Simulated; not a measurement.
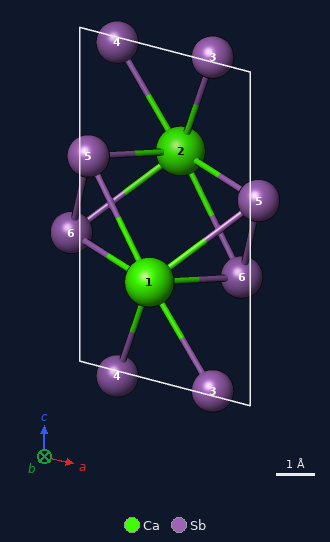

Fig. 1: The starting structure (ball-and-stick view of the cell of the calculation, along the b axis; atoms are numbered from 1 in the order of the input).

**CaSb2: geometry relaxation (part 1 of 2)**

System: CaSb2 (6 atoms in the cell).
Method: DFT PBE, scalar-relativistic, plane waves, PAW, no spin polarisation.

The structure derives from a Materials Project entry. Figures and captions count atoms from 1; the log counts them from 0 in places.

**Input file**
```yaml
crystal:
  lattice:
    - [4.7198150702, 0.0, -0.0615365757]
    - [0.0, 4.3168412722, 0.0]
    - [-2.1541668376, 0.0, 8.6883027033]
  atoms:
    - { symbol: Ca, position: [0.4085669964, 0.25, 0.2913140474] }
    - { symbol: Ca, position: [0.5914330036, 0.75, 0.7086859526] }
    - { symbol: Sb, position: [0.7797718047, 0.25, 0.0148394217] }
    - { symbol: Sb, position: [0.2202281953, 0.75, 0.9851605783] }
    - { symbol: Sb, position: [0.0495529024, 0.25, 0.6212629872] }
    - { symbol: Sb, position: [0.9504470976, 0.75, 0.3787370128] }
basis:
  ecutwfc: 420
  ecutrho_ratio: 4
kpoints:
  mp_grid: { grid: [10, 10, 6] }
hamiltonian:
  xc: pbe
scf:
  occupations: { method: gaussian, width: 0.05 }
output:
  forces: true
  stress: true
  eigenvalues: true
relax:
  f_tol: 0.01
  max_steps: 40
  cell: { stress_tol: 0.1, fix: [volume] }
```

Launch command:
```bash
dft run input.yaml --threads 4 --pin off --max-ram 10240MiB --backend cpu --events-out ev --progress --plain --runs-dir out
```

**Output**
```
Engine: dft, aarch64-unknown-linux-gnu
Pseudopotentials: kind: paw
Pseudopotential: Ca, paw, valence charge 10, recommended cutoff 420 eV (normal), Ca.paw
Pseudopotential: Sb, paw, valence charge 15, recommended cutoff 420 eV (normal), Sb.paw
Functional definition: PBE
  parameter kappa = 0.804
  parameter beta = 0.06672455060314922
  exchange = pbe_x(kappa = kappa, mu = beta*pi^2/3)
  correlation = pbe_c(beta = beta)
Crystal: 6 atoms, lattice volume = 176.449 Å³
Basis set: ecut = 420 eV, 3459 PW (Γ), exchange–correlation on 64×60×120 points (8 copies of the dense FFT grid, shifted against one another)
Bands: 48, of which v1, the nominal top of the filled ones, is band 40 counted from 1 (39 counted from 0)
Symmetry: 4 space group operations
Space group: P21/m (ITA 11), of the structure as read, at distance tolerance 5.6e-5 Å
k-points: 192 of 600
Non-local potential: Ca, projectors of the file, l = 0: 3, l = 1: 2, l = 2: 2
Non-local potential: Sb, projectors of the file, l = 0: 2, l = 1: 2, l = 2: 2, l = 3: 2
PAW form: soft (Blöchl's): semilocal exchange-correlation on the pseudo side does not see the compensation charge
PAW one-centre angular grid: Ca, 110 points (default); XC on 64 Gauss nodes
PAW one-centre angular grid: Sb, 590 points (default); XC on 64 Gauss nodes
Initial density: superposition of atomic densities (neutral atoms: chi_scale 0, normalization atom), corrected by the library's trained network
Initial wavefunctions: pseudopotential atomic-orbital guess
Functional: x = pbe(κ = 0.804, μ = 0.2195149727645171), c = pbe(β = 0.06672455060314922)
SCF iter   1: F=—  HF=-29575.381308 eV  |F-HF|=—  |Δ(HF+E_count)|=         —  Δρ=1.37e-3  dr2=3.92e-3  ethr=1.77e-3  ⟨swp⟩=11.8  Hψ=46627  notcnv=0  defer=32
preconditioner: auto → Kerker (q_TF=auto, 2.391 Å⁻¹)  [metal: Δε(μ)=0.021 eV  Ē_g=6.799 eV  σ=0.050 eV  W_gap=0.24  n_scr=44 (ndim 8)  ℏωp=13.7 eV  f_vac=0.000  D(μ)=1.82/eV (n_scr^D=2)]
SCF iter   2: F=—  HF=-29575.383590 eV  |F-HF|=—  |Δ(HF+E_count)|=   2.28e-3  Δρ=8.62e-4  dr2=1.54e-3  ethr=4.91e-6  ⟨swp⟩=3.1  Hψ=17169  notcnv=0  defer=91
SCF iter   3: F=—  HF=-29575.383912 eV  |F-HF|=—  |Δ(HF+E_count)|=   3.22e-4  Δρ=2.42e-4  dr2=2.00e-4  ethr=1.92e-6  ⟨swp⟩=2.0  Hψ=10829  notcnv=0  defer=91
SCF iter   4: F=—  HF=-29575.383897 eV  |F-HF|=—  |Δ(HF+E_count)|=   1.48e-5  Δρ=9.74e-5  dr2=3.60e-5  ethr=2.50e-7  ⟨swp⟩=2.3  Hψ=12748  notcnv=0  defer=91
SCF iter   5: F=—  HF=-29575.383921 eV  |F-HF|=—  |Δ(HF+E_count)|=   2.37e-5  Δρ=3.28e-5  dr2=8.76e-6  ethr=4.50e-8  ⟨swp⟩=2.0  Hψ=9664  notcnv=0  defer=91
SCF iter   6: F=—  HF=-29575.383920 eV  |F-HF|=—  |Δ(HF+E_count)|=   7.96e-7  Δρ=1.24e-5  dr2=1.22e-6  ethr=1.09e-8  ⟨swp⟩=2.1  Hψ=11425  notcnv=0  defer=91
SCF iter   7: F=—  HF=-29575.383920 eV  |F-HF|=—  |Δ(HF+E_count)|=   1.28e-7  Δρ=5.31e-6  dr2=1.54e-7  ethr=1.53e-9  ⟨swp⟩=2.0  Hψ=9994  notcnv=0  defer=91
SCF iter   8: F=-29575.383920 eV  HF=-29575.383920 eV  |F-HF|=5.29e-9  |Δ(HF+E_count)|=   1.88e-8  Δρ=1.78e-6  dr2=1.17e-8  ethr=1.25e-10  ⟨swp⟩=11.5  Hψ=36669  notcnv=0
SCF 1 converged in 8 iterations: F = -29575.383920 eV  dr2 = 1.17e-8
  greatest PAW one-centre occupation: 0.996 electrons in one spin orbital (limit 2), on the Sb atom at site 3 (counted from 0), in its partial waves of l = 2
relax step   1: F+E_penalty+E_count = -29575.38391998 eV  Δ(F+E_penalty+E_count) = +0.000e0 eV  max|allowed force component| = 5.969e-2 eV/Å  Δτ_max = 0.0000 Å  P = -0.868 GPa  Ω = 176.449 Å³  fix = [volume]  reactions: volume -0.868 GPa  (8 SCF iters, dr2 threshold 1.00e-7 eV, accepted)
Basis set: ecut = 420 eV, 3455 PW (Γ), exchange–correlation on 64×60×120 points (8 copies of the dense FFT grid, shifted against one another)
Initial density: handed on by an earlier stage of this run
Initial wavefunctions: those handed on with the density
iter 1 solved again at ethr=5.64e-6 eV; its pass at ethr=3.10e-3 eV (dr2=4.52e-3 eV) is discarded
SCF iter   1: F=—  HF=-29575.386743 eV  |F-HF|=—  |Δ(HF+E_count)|=         —  Δρ=8.04e-4  dr2=5.00e-3  ethr=5.64e-6  ⟨swp⟩=2.9  Hψ=47948  notcnv=0
preconditioner: auto → Kerker (q_TF=auto, 2.391 Å⁻¹)  [metal: Δε(μ)=0.002 eV  Ē_g=6.817 eV  σ=0.050 eV  W_gap=0.03  n_scr=44 (ndim 8)  ℏωp=13.7 eV  f_vac=0.000  D(μ)=1.73/eV (n_scr^D=2)]
SCF iter   2: F=—  HF=-29575.386286 eV  |F-HF|=—  |Δ(HF+E_count)|=   4.57e-4  Δρ=4.88e-4  dr2=2.39e-3  ethr=5.64e-6  ⟨swp⟩=1.0  Hψ=9216  notcnv=0
SCF iter   3: F=—  HF=-29575.385890 eV  |F-HF|=—  |Δ(HF+E_count)|=   3.96e-4  Δρ=1.15e-4  dr2=1.78e-4  ethr=2.98e-6  ⟨swp⟩=2.0  Hψ=10236  notcnv=0
SCF iter   4: F=—  HF=-29575.385879 eV  |F-HF|=—  |Δ(HF+E_count)|=   1.09e-5  Δρ=6.97e-5  dr2=2.19e-5  ethr=2.22e-7  ⟨swp⟩=2.0  Hψ=10276  notcnv=0
SCF iter   5: F=—  HF=-29575.385877 eV  |F-HF|=—  |Δ(HF+E_count)|=   2.14e-6  Δρ=2.04e-5  dr2=1.43e-6  ethr=2.74e-8  ⟨swp⟩=3.0  Hψ=16256  notcnv=0
SCF iter   6: F=—  HF=-29575.385877 eV  |F-HF|=—  |Δ(HF+E_count)|=   1.74e-7  Δρ=8.60e-6  dr2=2.86e-7  ethr=2.78e-10  ⟨swp⟩=8.4  Hψ=38965  notcnv=0
SCF iter   7: F=-29575.385877 eV  HF=-29575.385877 eV  |F-HF|=8.60e-9  |Δ(HF+E_count)|=   2.66e-9  Δρ=2.55e-6  dr2=2.83e-8  ethr=2.78e-10  ⟨swp⟩=4.8  Hψ=27947  notcnv=0
SCF 2 converged in 7 iterations: F = -29575.385877 eV  dr2 = 2.83e-8
relax step   2: F+E_penalty+E_count = -29575.38587699 eV  Δ(F+E_penalty+E_count) = -1.957e-3 eV  max|allowed force component| = 3.720e-2 eV/Å  Δτ_max = 0.0149 Å  P = -0.697 GPa  Ω = 176.449 Å³  fix = [volume]  reactions: volume -0.697 GPa  (7 SCF iters, dr2 threshold 2.23e-7 eV, accepted)
Basis set: ecut = 420 eV, 3463 PW (Γ), exchange–correlation on 64×60×120 points (8 copies of the dense FFT grid, shifted against one another)
iter 1 solved again at ethr=8.07e-7 eV; its pass at ethr=3.10e-3 eV (dr2=6.45e-4 eV) is discarded
SCF iter   1: F=—  HF=-29575.386793 eV  |F-HF|=—  |Δ(HF+E_count)|=         —  Δρ=5.12e-4  dr2=7.77e-4  ethr=8.07e-7  ⟨swp⟩=3.0  Hψ=48997  notcnv=0
preconditioner: auto → Kerker (q_TF=auto, 2.391 Å⁻¹)  [metal: Δε(μ)=0.026 eV  Ē_g=6.817 eV  σ=0.050 eV  W_gap=0.28  n_scr=44 (ndim 8)  ℏωp=13.7 eV  f_vac=0.000  D(μ)=1.48/eV (n_scr^D=2)]
SCF iter   2: F=—  HF=-29575.386680 eV  |F-HF|=—  |Δ(HF+E_count)|=   1.13e-4  Δρ=2.99e-4  dr2=3.09e-4  ethr=8.07e-7  ⟨swp⟩=1.6  Hψ=9481  notcnv=0
SCF iter   3: F=—  HF=-29575.386619 eV  |F-HF|=—  |Δ(HF+E_count)|=   6.10e-5  Δρ=5.42e-5  dr2=2.61e-5  ethr=3.86e-7  ⟨swp⟩=2.0  Hψ=12043  notcnv=0
SCF iter   4: F=—  HF=-29575.386628 eV  |F-HF|=—  |Δ(HF+E_count)|=   9.62e-6  Δρ=2.64e-5  dr2=3.84e-6  ethr=3.27e-8  ⟨swp⟩=2.0  Hψ=10988  notcnv=0
SCF iter   5: F=—  HF=-29575.386628 eV  |F-HF|=—  |Δ(HF+E_count)|=   2.82e-7  Δρ=7.92e-6  dr2=2.97e-7  ethr=4.80e-9  ⟨swp⟩=2.0  Hψ=10822  notcnv=0
SCF iter   6: F=-29575.386628 eV  HF=-29575.386628 eV  |F-HF|=2.00e-8  |Δ(HF+E_count)|=   8.16e-9  Δρ=3.75e-6  dr2=4.72e-8  ethr=1.08e-10  ⟨swp⟩=7.3  Hψ=36677  notcnv=0
SCF 3 converged in 6 iterations: F = -29575.386628 eV  dr2 = 4.72e-8
relax step   3: F+E_penalty+E_count = -29575.38662819 eV  Δ(F+E_penalty+E_count) = -7.512e-4 eV  max|allowed force component| = 1.440e-2 eV/Å  Δτ_max = 0.0084 Å  P = -0.626 GPa  Ω = 176.449 Å³  fix = [volume]  reactions: volume -0.626 GPa  (6 SCF iters, dr2 threshold 8.65e-8 eV, accepted)
iter 1 solved again at ethr=5.13e-7 eV; its pass at ethr=3.10e-3 eV (dr2=4.11e-4 eV) is discarded
SCF iter   1: F=—  HF=-29575.387004 eV  |F-HF|=—  |Δ(HF+E_count)|=         —  Δρ=3.73e-4  dr2=4.35e-4  ethr=5.13e-7  ⟨swp⟩=3.0  Hψ=48891  notcnv=0
preconditioner: auto → Kerker (q_TF=auto, 2.391 Å⁻¹)  [metal: Δε(μ)=0.010 eV  Ē_g=6.817 eV  σ=0.050 eV  W_gap=0.11  n_scr=44 (ndim 8)  ℏωp=13.7 eV  f_vac=0.000  D(μ)=1.48/eV (n_scr^D=2)]
SCF iter   2: F=—  HF=-29575.386944 eV  |F-HF|=—  |Δ(HF+E_count)|=   5.98e-5  Δρ=2.21e-4  dr2=1.80e-4  ethr=5.13e-7  ⟨swp⟩=1.0  Hψ=9216  notcnv=0
SCF iter   3: F=—  HF=-29575.386911 eV  |F-HF|=—  |Δ(HF+E_count)|=   3.36e-5  Δρ=3.87e-5  dr2=1.41e-5  ethr=2.25e-7  ⟨swp⟩=2.0  Hψ=10652  notcnv=0
SCF iter   4: F=—  HF=-29575.386923 eV  |F-HF|=—  |Δ(HF+E_count)|=   1.18e-5  Δρ=2.01e-5  dr2=2.09e-6  ethr=1.76e-8  ⟨swp⟩=2.1  Hψ=10611  notcnv=0
SCF iter   5: F=—  HF=-29575.386922 eV  |F-HF|=—  |Δ(HF+E_count)|=   9.29e-7  Δρ=5.33e-6  dr2=1.53e-7  ethr=2.62e-9  ⟨swp⟩=2.9  Hψ=15781  notcnv=0
SCF iter   6: F=—  HF=-29575.386922 eV  |F-HF|=—  |Δ(HF+E_count)|=   1.71e-8  Δρ=2.32e-6  dr2=2.73e-8  ethr=1.91e-10  ⟨swp⟩=2.9  Hψ=16467  notcnv=0
SCF iter   7: F=-29575.386922 eV  HF=-29575.386922 eV  |F-HF|=1.99e-9  |Δ(HF+E_count)|=   1.61e-9  Δρ=6.89e-7  dr2=3.76e-9  ethr=1.62e-11  ⟨swp⟩=6.4  Hψ=31830  notcnv=0
SCF 4 converged in 7 iterations: F = -29575.386922 eV  dr2 = 3.76e-9
relax step   4: F+E_penalty+E_count = -29575.38692157 eV  Δ(F+E_penalty+E_count) = -2.934e-4 eV  max|allowed force component| = 6.453e-3 eV/Å  Δτ_max = 0.0071 Å  P = -0.589 GPa  Ω = 176.449 Å³  energy of the carried Pulay correction = +1.747e-17 eV  fix = [volume]  reactions: volume -0.589 GPa  (7 SCF iters, dr2 threshold 1.30e-8 eV, accepted)
Basis set: ecut = 420 eV, 3459 PW (Γ), exchange–correlation on 64×60×128 points (8 copies of the dense FFT grid, shifted against one another)
Initial wavefunctions: pseudopotential atomic-orbital guess (no wavefunctions were taken with the density)
iter 1 solved again at ethr=3.36e-7 eV; its pass at ethr=3.10e-3 eV (dr2=2.69e-4 eV) is discarded
SCF iter   1: F=—  HF=-29575.386907 eV  |F-HF|=—  |Δ(HF+E_count)|=         —  Δρ=6.35e-6  dr2=1.57e-8  ethr=3.36e-7  ⟨swp⟩=3.5  Hψ=69334  notcnv=0
eigensolver tolerance schedule: the retry pair's looser diagonalisation over-reported the residual by 17141.86 of it (diagonalisation noise at an unbounded share of the residual, at the tolerance the schedule requests for it); recorded, not acted on — ethr = c·dr2/N_el stays at c = 1.0e-1
preconditioner: auto → Kerker (q_TF=auto, 2.391 Å⁻¹)  [metal: Δε(μ)=0.016 eV  Ē_g=6.817 eV  σ=0.050 eV  W_gap=0.17  n_scr=44 (ndim 8)  ℏωp=13.7 eV  f_vac=0.000  D(μ)=1.47/eV (n_scr^D=2)]
SCF iter   2: F=—  HF=-29575.386920 eV  |F-HF|=—  |Δ(HF+E_count)|=   1.25e-5  Δρ=3.49e-6  dr2=5.94e-9  ethr=1.96e-11  ⟨swp⟩=4.2  Hψ=23213  notcnv=0
SCF iter   3: F=—  HF=-29575.386920 eV  |F-HF|=—  |Δ(HF+E_count)|=   1.46e-8  Δρ=1.99e-6  dr2=2.73e-9  ethr=7.43e-12  ⟨swp⟩=2.0  Hψ=16514  notcnv=0
SCF iter   4: F=—  HF=-29575.386920 eV  |F-HF|=—  |Δ(HF+E_count)|=   7.04e-9  Δρ=3.54e-7  dr2=5.70e-10  ethr=3.41e-12  ⟨swp⟩=2.0  Hψ=16470  notcnv=0
SCF iter   5: F=-29575.386920 eV  HF=-29575.386920 eV  |F-HF|=5.82e-11  |Δ(HF+E_count)|=  5.09e-11  Δρ=1.26e-7  dr2=9.20e-11  ethr=1.00e-12  ⟨swp⟩=7.2  Hψ=33012  notcnv=0
SCF 5 converged in 5 iterations: F = -29575.386920 eV  dr2 = 9.20e-11
relax step   5: F+E_penalty+E_count = -29575.38691990 eV  Δ(F+E_penalty+E_count) = +1.674e-6 eV  max|allowed force component| = 6.421e-3 eV/Å  Δτ_max = 0.0000 Å  P = -0.589 GPa  Ω = 176.449 Å³  fix = [volume]  reactions: volume -0.589 GPa  stress off target by 2.45e-2 GPa on what of the cell is left free  SCF on the basis re-selected at this cell (its energy is not comparable with the rows above)  (5 SCF iters)
```

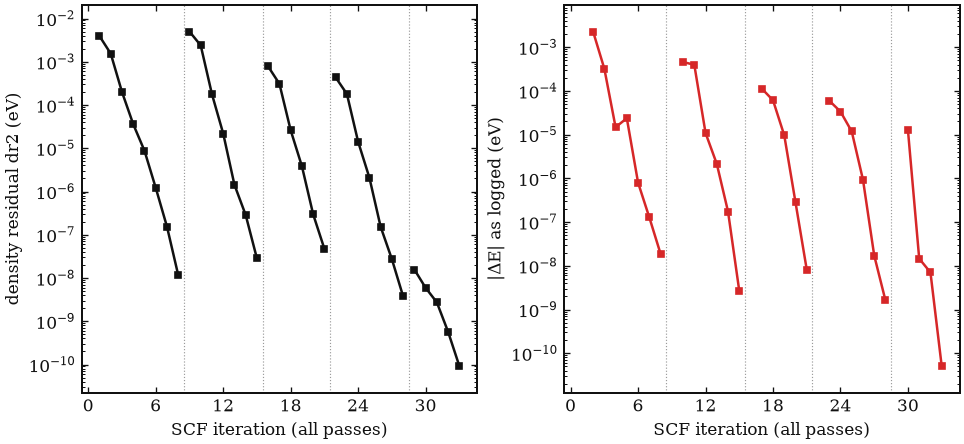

Fig. 2: Convergence of the self-consistent field: density residual dr2 and size of the energy change against the SCF iteration. The dotted lines part the SCF passes of the relaxation: geometry steps, rejected trials and re-solves on a re-selected basis. The 5 passes take 5 to 8 iterations each, 33 in all.

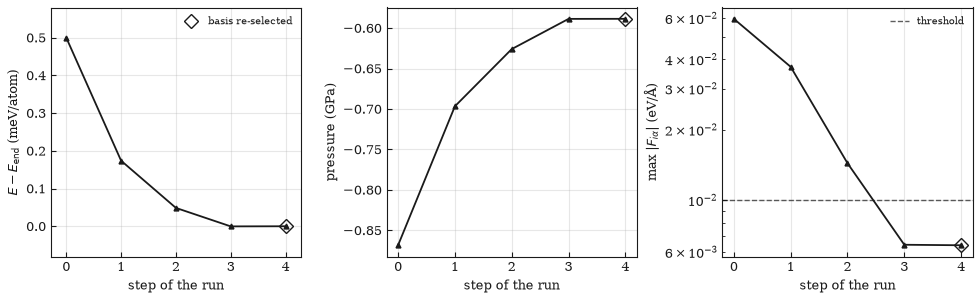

Fig. 3: Progress of the relaxation, step by step (the first geometry is step 0 here and step 1 in the log).

Run time: the PBE fixed-volume relaxation behind this (6 atoms in its input) needed 2.3 min (wall time) on 4 threads of Arm Neoverse V1, with a peak memory of 1.3 GiB. The host was shared with other jobs. The program was a development build.
